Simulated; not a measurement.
**Molecular dynamics, with input and output: C5H8O2**

- system: C5H8O2, SMILES CCC(=O)C=CO
- method: RKS revPBE-d3bjatm/6-31G*

The geometry comes from this level: PBE0-D4/def2-TZVP. Figures and captions count atoms from 1; the log counts them from 0 in places.

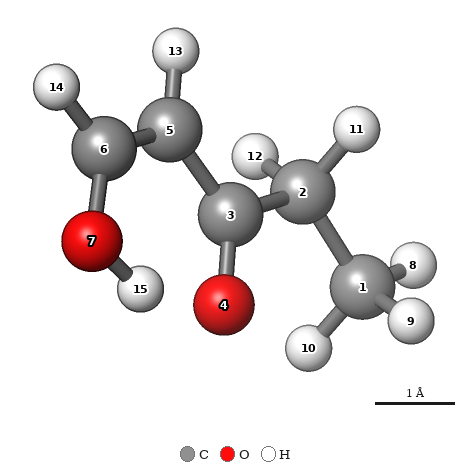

**Figure 1.** The starting structure (ball-and-stick view, seen at a tilt; atoms are numbered from 1 in the order of the input). Bond lengths as drawn: C–C 1.36 to 1.51 Å, C–H 1.08 to 1.10 Å, C–O 1.24 to 1.31 Å and H–O 1.01 Å.

### Key numbers

| quantity | value |
| --- | --- |
| outcome | finished |
| mean temperature over the second half | 404 K |
| trajectory | 30 steps, 15 fs |
| ensemble | nvt_nose_hoover |
| temperature in the input | 700 K |
| time step | 0.5 fs |
| potential energy (last step) | −9406.8151 eV |
| mean-field energy (last step) | −9405.9731 eV |
| dispersion energy (last step) | −0.8421 eV |
| SCF solution under orbital rotations (last step) | stable |
| largest force (length of the vector) (last step) | 3.089 eV/Å |
| dipole moment (last step) | 2.95 D |
| hardware | 4 threads of Arm Neoverse V2, 23 GiB of memory available, shared host |
| wall time | 51 s (CPU time 3.2 min) |
| peak memory | 0.17 GiB |

### Remarks

So short a trajectory is not equilibrated. The temperature stays far from the 700 K of the thermostat over the second half: the run isn't equilibrated.

### The input
```yaml
crystal:
  periodic: [false, false, false]
  atoms:
    - {symbol: C, position_ang: [-2.330659, -0.035724, -0.412712]}
    - {symbol: C, position_ang: [-1.170082, 0.190494, 0.531893]}
    - {symbol: C, position_ang: [0.181393, -0.034566, -0.091448]}
    - {symbol: O, position_ang: [0.276647, -0.368279, -1.280399]}
    - {symbol: C, position_ang: [1.351945, 0.148017, 0.726252]}
    - {symbol: C, position_ang: [2.579634, -0.049750, 0.181810]}
    - {symbol: O, position_ang: [2.777595, -0.402739, -1.062651]}
    - {symbol: H, position_ang: [-3.279672, 0.143224, 0.095772]}
    - {symbol: H, position_ang: [-2.269794, 0.630502, -1.274298]}
    - {symbol: H, position_ang: [-2.331272, -1.057575, -0.794541]}
    - {symbol: H, position_ang: [-1.177231, 1.210456, 0.934969]}
    - {symbol: H, position_ang: [-1.237613, -0.462320, 1.410486]}
    - {symbol: H, position_ang: [1.262480, 0.439199, 1.763269]}
    - {symbol: H, position_ang: [3.493881, 0.075170, 0.757419]}
    - {symbol: H, position_ang: [1.850850, -0.476809, -1.456323]}
basis:
  gaussian: {orbitals: "6-31G*"}
hamiltonian: {xc: {name: revPBE}, dispersion: d3bjatm}
md: {timestep: 0.5 fs, n_steps: 30, ensemble: nvt_nose_hoover, temperature: 700, initial_velocities: maxwell_boltzmann, seed: 233}
```

Run as:
```bash
dft run in.yaml --threads 4 --pin off --events-out ev --progress --plain --max-ram 11315MiB
```

### What the program printed
```
Functional definition: revPBE
  name "revPBE"
  cite "Zhang & Yang, Phys. Rev. Lett. 80, 890 (1998) doi:10.1103/PhysRevLett.80.890"
  cite "Perdew, Burke & Ernzerhof, Phys. Rev. Lett. 77, 3865 (1996) doi:10.1103/PhysRevLett.77.3865"
  parameter kappa = 1.245
  parameter beta = 0.06672455060314922
  exchange = pbe_x(kappa = kappa, mu = beta*pi^2/3)
  correlation = pbe_c(beta = beta)
1449 factors; their error is unknown
mean field evaluation 1: about -9395.6359 eV, gradient 7.1e1 eV
mean field evaluation 2: about -9382.0975 eV, gradient 1.1e2 eV
mean field evaluation 4: about -9406.5216 eV, gradient 6.4e0 eV
mean field evaluation 8: about -9406.6043 eV, gradient 1.5e-1 eV
mean field evaluation 16: about -9406.5002 eV, gradient 4.4e-3 eV
mean field -9406.50016794 eV, -345.6825052170 hartree, gradient 2.4e-5 eV, S^2 0.000000; 0 other end points of the search recorded, 0 dependent functions left out
the calculation of the forces begins
reference -9406.50019709 eV, -345.6825062881 hartree; 27, 27 occupied and 94, 94 virtual orbitals, 1449 factors
md step     0: t =     0.00 fs  T =   700.0 K  F+E_penalty+E_count = -9407.34724233 eV  E_kin = 1.176266 eV  conserved = -9406.17097633 eV  (32 SCF iters)
these checks for a lower state are left out or cut short: starts, cluster_reference, orbital_swaps, neighbouring_geometries, increment
1449 factors; their error is unknown
mean field -9406.48066672 eV, -345.6817885605 hartree, gradient 1.6e-5 eV, S^2 0.000000; 0 other end points of the search recorded, 0 dependent functions left out
the calculation of the forces begins
reference -9406.48069595 eV, -345.6817896345 hartree; 27, 27 occupied and 94, 94 virtual orbitals, 1449 factors
md step     1: t =     0.50 fs  T =   689.1 K  F+E_penalty+E_count = -9407.32763736 eV  E_kin = 1.158028 eV  conserved = -9406.16960912 eV  (34 SCF iters, 3 dispersion substeps)
[... from here on the SCF iterations and repeated set-up lines of each step are left out, up to the last step ...]
md step     2: t =     1.00 fs  T =   641.8 K  F+E_penalty+E_count = -9407.24612619 eV  E_kin = 1.078489 eV  conserved = -9406.16763883 eV  (34 SCF iters, 3 dispersion substeps)
md step     3: t =     1.50 fs  T =   573.9 K  F+E_penalty+E_count = -9407.13020115 eV  E_kin = 0.964428 eV  conserved = -9406.16577996 eV  (34 SCF iters, 3 dispersion substeps)
md step     4: t =     2.00 fs  T =   501.6 K  F+E_penalty+E_count = -9407.00728526 eV  E_kin = 0.842932 eV  conserved = -9406.16437340 eV  (34 SCF iters, 3 dispersion substeps)
md step     5: t =     2.50 fs  T =   437.6 K  F+E_penalty+E_count = -9406.89882043 eV  E_kin = 0.735361 eV  conserved = -9406.16350229 eV  (34 SCF iters, 3 dispersion substeps)
md step     6: t =     3.00 fs  T =   390.0 K  F+E_penalty+E_count = -9406.81841619 eV  E_kin = 0.655389 eV  conserved = -9406.16310227 eV  (34 SCF iters, 3 dispersion substeps)
md step     7: t =     3.50 fs  T =   362.7 K  F+E_penalty+E_count = -9406.77246663 eV  E_kin = 0.609532 eV  conserved = -9406.16305298 eV  (34 SCF iters, 3 dispersion substeps)
md step     8: t =     4.00 fs  T =   356.3 K  F+E_penalty+E_count = -9406.76181300 eV  E_kin = 0.598732 eV  conserved = -9406.16325586 eV  (34 SCF iters, 3 dispersion substeps)
md step     9: t =     4.50 fs  T =   368.8 K  F+E_penalty+E_count = -9406.78320664 eV  E_kin = 0.619773 eV  conserved = -9406.16368034 eV  (34 SCF iters, 3 dispersion substeps)
md step    10: t =     5.00 fs  T =   396.2 K  F+E_penalty+E_count = -9406.82983086 eV  E_kin = 0.665805 eV  conserved = -9406.16436361 eV  (34 SCF iters, 3 dispersion substeps)
md step    11: t =     5.50 fs  T =   432.0 K  F+E_penalty+E_count = -9406.89091541 eV  E_kin = 0.726007 eV  conserved = -9406.16535906 eV  (35 SCF iters, 3 dispersion substeps)
md step    12: t =     6.00 fs  T =   467.3 K  F+E_penalty+E_count = -9406.95124895 eV  E_kin = 0.785194 eV  conserved = -9406.16664330 eV  (35 SCF iters, 3 dispersion substeps)
md step    13: t =     6.50 fs  T =   490.8 K  F+E_penalty+E_count = -9406.99202832 eV  E_kin = 0.824793 eV  conserved = -9406.16798396 eV  (34 SCF iters, 3 dispersion substeps)
md step    14: t =     7.00 fs  T =   492.2 K  F+E_penalty+E_count = -9406.99494473 eV  E_kin = 0.827045 eV  conserved = -9406.16882504 eV  (34 SCF iters, 3 dispersion substeps)
md step    15: t =     7.50 fs  T =   466.3 K  F+E_penalty+E_count = -9406.95081323 eV  E_kin = 0.783518 eV  conserved = -9406.16840541 eV  (34 SCF iters, 3 dispersion substeps)
md step    16: t =     8.00 fs  T =   419.7 K  F+E_penalty+E_count = -9406.87029319 eV  E_kin = 0.705196 eV  conserved = -9406.16638983 eV  (34 SCF iters, 3 dispersion substeps)
md step    17: t =     8.50 fs  T =   371.9 K  F+E_penalty+E_count = -9406.78712869 eV  E_kin = 0.624849 eV  conserved = -9406.16374890 eV  (34 SCF iters, 3 dispersion substeps)
md step    18: t =     9.00 fs  T =   346.1 K  F+E_penalty+E_count = -9406.74243336 eV  E_kin = 0.581572 eV  conserved = -9406.16250589 eV  (55 SCF iters, 3 dispersion substeps)
md step    19: t =     9.50 fs  T =   353.3 K  F+E_penalty+E_count = -9406.75549634 eV  E_kin = 0.593644 eV  conserved = -9406.16368173 eV  (34 SCF iters, 3 dispersion substeps)
md step    20: t =    10.00 fs  T =   384.1 K  F+E_penalty+E_count = -9406.80949555 eV  E_kin = 0.645499 eV  conserved = -9406.16603581 eV  (35 SCF iters, 3 dispersion substeps)
md step    21: t =    10.50 fs  T =   418.5 K  F+E_penalty+E_count = -9406.86862712 eV  E_kin = 0.703258 eV  conserved = -9406.16765263 eV  (35 SCF iters, 3 dispersion substeps)
md step    22: t =    11.00 fs  T =   440.6 K  F+E_penalty+E_count = -9406.90572271 eV  E_kin = 0.740410 eV  conserved = -9406.16787310 eV  (35 SCF iters, 3 dispersion substeps)
md step    23: t =    11.50 fs  T =   445.8 K  F+E_penalty+E_count = -9406.91353868 eV  E_kin = 0.749190 eV  conserved = -9406.16720760 eV  (34 SCF iters, 3 dispersion substeps)
md step    24: t =    12.00 fs  T =   437.8 K  F+E_penalty+E_count = -9406.89887640 eV  E_kin = 0.735713 eV  conserved = -9406.16633420 eV  (35 SCF iters, 3 dispersion substeps)
md step    25: t =    12.50 fs  T =   423.0 K  F+E_penalty+E_count = -9406.87290436 eV  E_kin = 0.710788 eV  conserved = -9406.16560502 eV  (35 SCF iters, 3 dispersion substeps)
md step    26: t =    13.00 fs  T =   407.1 K  F+E_penalty+E_count = -9406.84544906 eV  E_kin = 0.684150 eV  conserved = -9406.16510738 eV  (34 SCF iters, 3 dispersion substeps)
md step    27: t =    13.50 fs  T =   394.3 K  F+E_penalty+E_count = -9406.82319493 eV  E_kin = 0.662510 eV  conserved = -9406.16481644 eV  (34 SCF iters, 3 dispersion substeps)
md step    28: t =    14.00 fs  T =   386.6 K  F+E_penalty+E_count = -9406.80981464 eV  E_kin = 0.649613 eV  conserved = -9406.16466324 eV  (35 SCF iters, 3 dispersion substeps)
md step    29: t =    14.50 fs  T =   385.1 K  F+E_penalty+E_count = -9406.80692168 eV  E_kin = 0.647145 eV  conserved = -9406.16457811 eV  (35 SCF iters, 3 dispersion substeps)
these checks for a lower state are left out or cut short: starts, cluster_reference, orbital_swaps, neighbouring_geometries, increment
1449 factors; their error is unknown
mean field evaluation 256: about -9405.9726 eV, gradient 4.6e-1 eV
mean field -9405.97303454 eV, -345.6631334220 hartree, gradient 1.1e-5 eV, S^2 0.000000; 0 other end points of the search recorded, 0 dependent functions left out
the calculation of the forces begins
reference -9405.97306373 eV, -345.6631344946 hartree; 27, 27 occupied and 94, 94 virtual orbitals, 1449 factors
1449 factors; their error is unknown
mean field evaluation 288: about -9405.9730 eV, gradient 9.6e-6 eV
mean field -9405.97303454 eV, -345.6631334220 hartree, gradient 2.3e-5 eV, S^2 0.000000; 1 other end points of the search recorded, 0 dependent functions left out
the calculation of the forces begins
reference -9405.97306373 eV, -345.6631344946 hartree; 27, 27 occupied and 94, 94 virtual orbitals, 1449 factors
md step    30: t =    15.00 fs  T =   390.2 K  F+E_penalty+E_count = -9406.81510782 eV  E_kin = 0.655730 eV  conserved = -9406.16453670 eV  (55 SCF iters, 3 dispersion substeps)
```

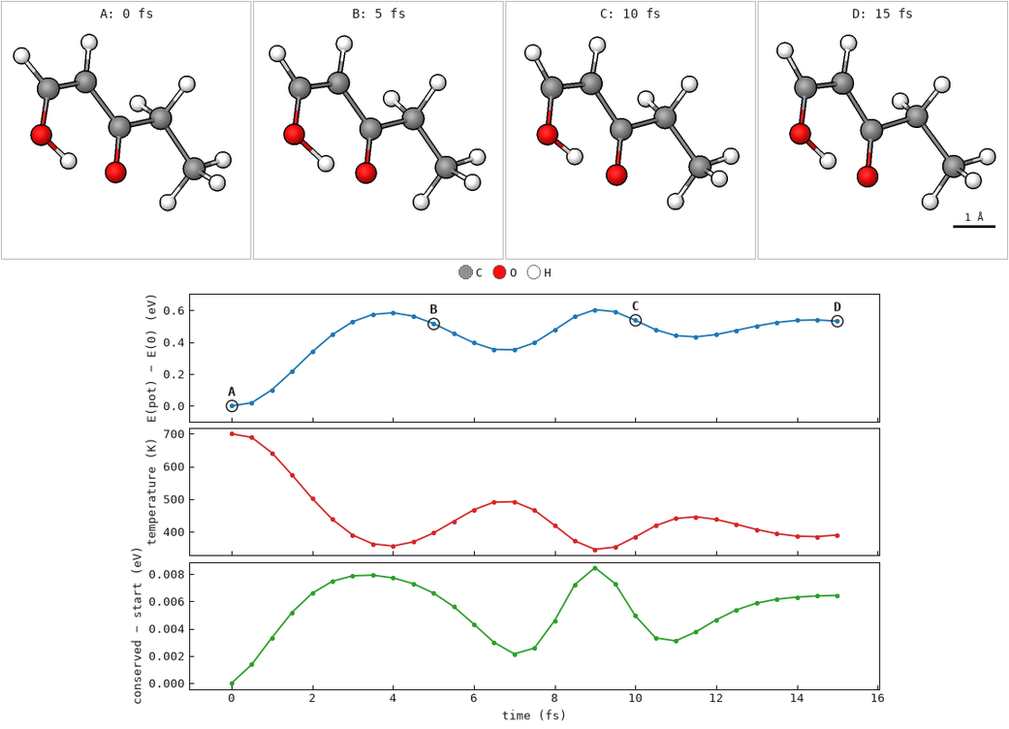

**Figure 2.** Frames of the molecular dynamics (ball-and-stick, seen at a tilt) above the curves, on which the letters mark them. The trajectory kept here has 31 frames over 15 fs. The temperature starts at 700 K, ranges from 346 to 700 K and averages 404 K over the second half. The potential energy ends 0.532 eV above its first value. The conserved quantity stays within 0.0085 eV. After an unweighted best fit of the last frame on the first, the root-mean-square displacement is 0.15 Å.

```
Total energy: -9406.81513701 eV, -345.6940801167 hartree
Atom 0 at    -2.328607     0.086852    -0.406097 Å, force     0.287761     2.027919    -1.995593 eV/Å
Atom 1 at    -1.169893     0.198821     0.596319 Å, force    -0.607788    -0.199487    -1.194530 eV/Å
Atom 2 at     0.158376    -0.206055    -0.064246 Å, force     0.474433     0.941511    -0.925688 eV/Å
Atom 3 at     0.306197    -0.505014    -1.326341 Å, force    -0.608085    -0.014607     1.670926 eV/Å
Atom 4 at     1.294945     0.108291     0.732062 Å, force     1.484221    -0.499570     0.555395 eV/Å
Atom 5 at     2.591678    -0.008574     0.193875 Å, force    -0.508921     0.727544    -0.494540 eV/Å
Atom 6 at     2.804626    -0.297816    -1.097613 Å, force    -0.947453    -0.146869     0.982861 eV/Å
Atom 7 at    -3.300039     0.404333     0.051503 Å, force     0.472948    -0.081817    -0.366769 eV/Å
Atom 8 at    -2.056047     0.815024    -1.382869 Å, force    -0.910950    -1.750826     2.376220 eV/Å
Atom 9 at    -2.417868    -0.927037    -0.809513 Å, force    -0.083756    -0.194305    -0.045644 eV/Å
Atom 10 at    -1.030680     1.285885     0.831131 Å, force    -0.088858    -0.580266     0.386909 eV/Å
Atom 11 at    -1.406288    -0.395746     1.511448 Å, force     0.422303     0.350847    -0.173343 eV/Å
Atom 12 at     1.168248     0.443900     1.779167 Å, force     0.099614    -0.249251    -0.422514 eV/Å
Atom 13 at     3.483736     0.303452     0.778871 Å, force    -0.187588    -0.337006    -0.286911 eV/Å
Atom 14 at     1.755774    -0.456714    -1.422505 Å, force     0.702118     0.006183    -0.066778 eV/Å
Dipole moment:    -0.134740     0.173216     0.573389 e Å
```

### Trajectory as extended XYZ (Å, eV, eV/Å), 7 of the 31 frames kept, from step=0 to step=30
```
15
Properties=species:S:1:pos:R:3:forces:R:3 step=0 time_fs=0.0 energy=-9407.34724 temperature=700.0
C    -2.3307   -0.0357   -0.4127   -0.1516  -0.0114  -0.0589
C    -1.1701    0.1905    0.5319   -0.1004   0.0487   0.1571
C     0.1814   -0.0346   -0.0914   -0.0180   0.3425   1.2319
O     0.2766   -0.3683   -1.2804   -0.1016  -0.5260  -1.9066
C     1.3519    0.1480    0.7263   -0.5045   0.1574   0.4981
C     2.5796   -0.0498    0.1818    0.4504   0.1176   0.4857
O     2.7776   -0.4027   -1.0627    1.0590  -0.2878  -0.8920
H    -3.2797    0.1432    0.0958   -0.3450   0.0604   0.1679
H    -2.2698    0.6305   -1.2743    0.0210   0.2311  -0.3026
H    -2.3313   -1.0576   -0.7945   -0.0003  -0.3564  -0.1357
H    -1.1772    1.2105    0.9350   -0.0390   0.3469   0.1578
H    -1.2376   -0.4623    1.4105   -0.0586  -0.2095   0.3155
H     1.2625    0.4392    1.7633   -0.0377   0.1081   0.3844
H     3.4939    0.0752    0.7574    0.3644   0.0327   0.1673
H     1.8509   -0.4768   -1.4563   -0.5380  -0.0544  -0.2697
15
Properties=species:S:1:pos:R:3:forces:R:3 step=5 time_fs=2.5 energy=-9406.89882 temperature=437.6
C    -2.3094   -0.0217   -0.4025   -1.5395   2.9256  -1.9028
C    -1.1801    0.1883    0.5323    0.7097   0.5995   0.9272
C     0.1576   -0.0751   -0.0932    1.2558   1.0532   2.2962
O     0.2889   -0.3855   -1.2761   -0.3628  -0.9333  -3.0668
C     1.3405    0.1447    0.7113   -0.9196   0.0701   1.4599
C     2.5837   -0.0535    0.1922    0.4902   0.4529  -0.5181
O     2.7846   -0.3830   -1.0646   -0.8542  -0.4196  -1.4686
H    -3.2725    0.1989    0.1110    0.1878  -0.0661  -0.2436
H    -2.2522    0.7468   -1.3712   -0.0428  -1.8954   2.2586
H    -2.3474   -1.0191   -0.7678   -0.0130  -1.2314  -0.6419
H    -1.1488    1.2222    0.9525   -0.0359  -0.0941  -0.3140
H    -1.2238   -0.4104    1.4605   -0.2443  -0.3441  -0.0593
H     1.2100    0.4420    1.7624    0.1694  -0.0562  -0.1893
H     3.5205    0.1624    0.7231   -0.0426  -0.1695   0.2676
H     1.7578   -0.4549   -1.5217    1.2420   0.1084   1.1951
15
Properties=species:S:1:pos:R:3:forces:R:3 step=10 time_fs=5.0 energy=-9406.82983 temperature=396.2
C    -2.2957    0.0049   -0.4015   -2.3342   1.1853  -2.1962
C    -1.1868    0.1887    0.5374    1.2106   0.5119   1.5747
C     0.1400   -0.1105   -0.0843    2.0371   1.1842   1.4111
O     0.2997   -0.4062   -1.2828   -0.7064  -0.7994  -2.3023
C     1.3247    0.1417    0.7034   -0.4776  -0.1781   1.6814
C     2.5902   -0.0548    0.2002    0.4317   0.9162  -0.9129
O     2.7890   -0.3647   -1.0718   -1.0324  -0.3350  -0.8984
H    -3.2569    0.2507    0.1134    0.2186  -0.1774  -0.3215
H    -2.2364    0.7596   -1.3455    0.0591  -1.7111   1.9142
H    -2.3637   -1.0398   -0.7733    0.0462   0.3662  -0.0804
H    -1.1225    1.2301    0.9530   -0.0438  -0.2013  -0.4787
H    -1.2242   -0.3779    1.5061   -0.3643  -0.2284  -0.5745
H     1.1674    0.4422    1.7532    0.3088  -0.0766  -0.2270
H     3.5439    0.2391    0.7039   -0.6069  -0.4469   0.1617
H     1.7312   -0.4278   -1.5222    1.2534  -0.0097   1.2488
15
Properties=species:S:1:pos:R:3:forces:R:3 step=15 time_fs=7.5 energy=-9406.95081 temperature=466.3
C    -2.2931    0.0368   -0.4100   -2.0612  -2.6566   1.0027
C    -1.1876    0.1916    0.5498    1.0494  -0.0059   1.0667
C     0.1322   -0.1402   -0.0688    2.0473   0.9105  -0.6576
O     0.3079   -0.4297   -1.2977   -1.0940  -0.3743  -0.2256
C     1.3070    0.1378    0.7036    0.7847  -0.5516   1.0614
C     2.5984   -0.0517    0.2038   -0.5135   1.1959  -0.8285
O     2.7896   -0.3477   -1.0823   -0.3977  -0.1814   0.0563
H    -3.2315    0.2928    0.0987   -0.3747  -0.1238  -0.0055
H    -2.2160    0.6836   -1.2219    0.4192   1.2764  -1.9118
H    -2.3775   -1.0435   -0.7850    0.0824   1.2288   0.3010
H    -1.0986    1.2287    0.9268   -0.0082   0.2051  -0.2347
H    -1.2460   -0.3598    1.5206   -0.3818  -0.2474  -0.4750
H     1.1424    0.4388    1.7337    0.3028   0.0804   0.3611
H     3.5347    0.2901    0.6953   -0.4355  -0.5081   0.2362
H     1.7772   -0.4018   -1.4530    0.5808  -0.2480   0.2533
15
Properties=species:S:1:pos:R:3:forces:R:3 step=20 time_fs=10.0 energy=-9406.80950 temperature=384.1
C    -2.3009    0.0567   -0.4138   -1.2409  -2.4889   2.3598
C    -1.1833    0.1946    0.5673    0.5092  -0.1987  -0.1800
C     0.1345   -0.1653   -0.0564    1.4752   0.6105  -2.2870
O     0.3120   -0.4547   -1.3136   -1.3352  -0.0373   1.5843
C     1.2931    0.1312    0.7092    1.9777  -0.6995   0.6820
C     2.6040   -0.0427    0.2034   -1.6565   1.1275  -0.5814
O     2.7893   -0.3313   -1.0924    1.8248   0.0650   1.3579
H    -3.2271    0.3281    0.0827   -0.6967   0.0457   0.1301
H    -2.1702    0.6778   -1.2045    0.5413   2.1255  -2.9092
H    -2.3870   -0.9830   -0.7820   -0.0194   0.1497   0.0017
H    -1.0753    1.2385    0.8869    0.0131   0.3780   0.0866
H    -1.2900   -0.3570    1.5094   -0.2656  -0.3479   0.1331
H     1.1355    0.4395    1.7335    0.2728   0.1050   0.5071
H     3.5024    0.3122    0.7016    0.2769  -0.3014   0.4471
H     1.8485   -0.3910   -1.3722   -1.6766  -0.5331  -1.3320
15
Properties=species:S:1:pos:R:3:forces:R:3 step=25 time_fs=12.5 energy=-9406.87290 temperature=423.0
C    -2.3145    0.0664   -0.4079    0.0174   2.6882  -1.0267
C    -1.1765    0.1968    0.5841   -0.0531   0.0052  -0.9778
C     0.1442   -0.1873   -0.0548    0.8683   0.6193  -2.3131
O     0.3112   -0.4799   -1.3239   -1.1461   0.0675   2.1831
C     1.2887    0.1211    0.7185    2.1931  -0.5518   0.8853
C     2.6018   -0.0280    0.1999   -1.6632   0.9611  -0.5086
O     2.7949   -0.3147   -1.0978    1.2051   0.1123   1.5272
H    -3.2597    0.3653    0.0720   -0.1314   0.0420  -0.1753
H    -2.0994    0.7765   -1.3314   -0.5254  -1.2642   1.5953
H    -2.3980   -0.9181   -0.7810   -0.1708  -1.5336  -0.6075
H    -1.0516    1.2669    0.8514   -0.0492  -0.1718   0.2593
H    -1.3491   -0.3733    1.5037    0.0221  -0.1246   0.2782
H     1.1449    0.4451    1.7593    0.2416  -0.1234  -0.1332
H     3.4834    0.3154    0.7327    0.3855  -0.2394   0.2869
H     1.8351   -0.4105   -1.3619   -1.1939  -0.4868  -1.2729
15
Properties=species:S:1:pos:R:3:forces:R:3 step=30 time_fs=15.0 energy=-9406.81511 temperature=390.2
C    -2.3286    0.0869   -0.4061    0.2878   2.0279  -1.9956
C    -1.1699    0.1988    0.5963   -0.6078  -0.1995  -1.1945
C     0.1584   -0.2061   -0.0642    0.4744   0.9415  -0.9257
O     0.3062   -0.5050   -1.3263   -0.6081  -0.0146   1.6709
C     1.2949    0.1083    0.7321    1.4842  -0.4996   0.5554
C     2.5917   -0.0086    0.1939   -0.5089   0.7275  -0.4945
O     2.8046   -0.2978   -1.0976   -0.9475  -0.1469   0.9829
H    -3.3000    0.4043    0.0515    0.4729  -0.0818  -0.3668
H    -2.0560    0.8150   -1.3829   -0.9110  -1.7508   2.3762
H    -2.4179   -0.9270   -0.8095   -0.0838  -0.1943  -0.0456
H    -1.0307    1.2859    0.8311   -0.0889  -0.5803   0.3869
H    -1.4063   -0.3957    1.5114    0.4223   0.3508  -0.1733
H     1.1682    0.4439    1.7792    0.0996  -0.2493  -0.4225
H     3.4837    0.3035    0.7789   -0.1876  -0.3370  -0.2869
H     1.7558   -0.4567   -1.4225    0.7021   0.0062  -0.0668
```
